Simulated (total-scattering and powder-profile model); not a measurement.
# Cs₃Bi₂Cl₉: the same powder, randomly packed and textured

Cs₃Bi₂Cl₉, trigonal, space group P321 (No. 150), a = 7.689 Å and c = 9.500 Å (computed by DFT). The lines were simulated for Cu Kα₁ radiation, once for crystallites that point in all directions alike and once for a sample with a preferred orientation. Lines that stand closer than their width are drawn as one, and each pattern is scaled to its own strongest.

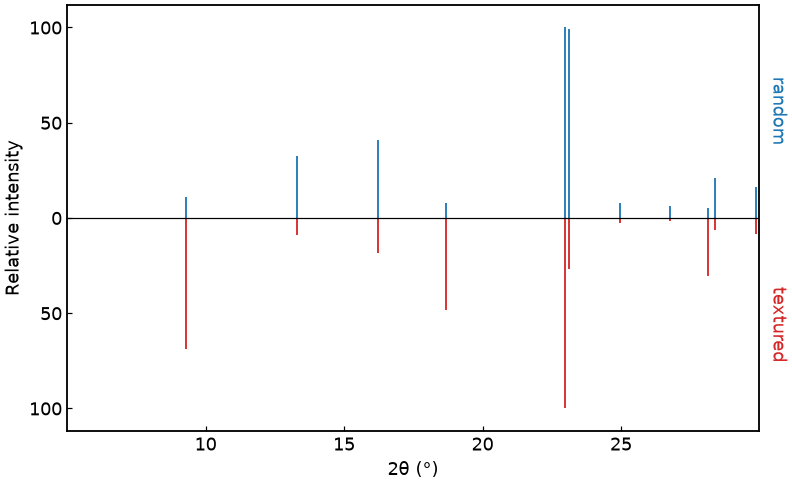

The clearest sign is the peak at 23.1°, (110): 99 % of the strongest in the random powder, 27 % in the textured one. The texture follows the March–Dollase function with parameter 0.5, under 1: crystallites lie mostly with (001) planes parallel to the sample's surface, as plates do, and reflections of planes near to them gain. Whether Cs₃Bi₂Cl₉ takes this structure at room conditions isn't tested here.
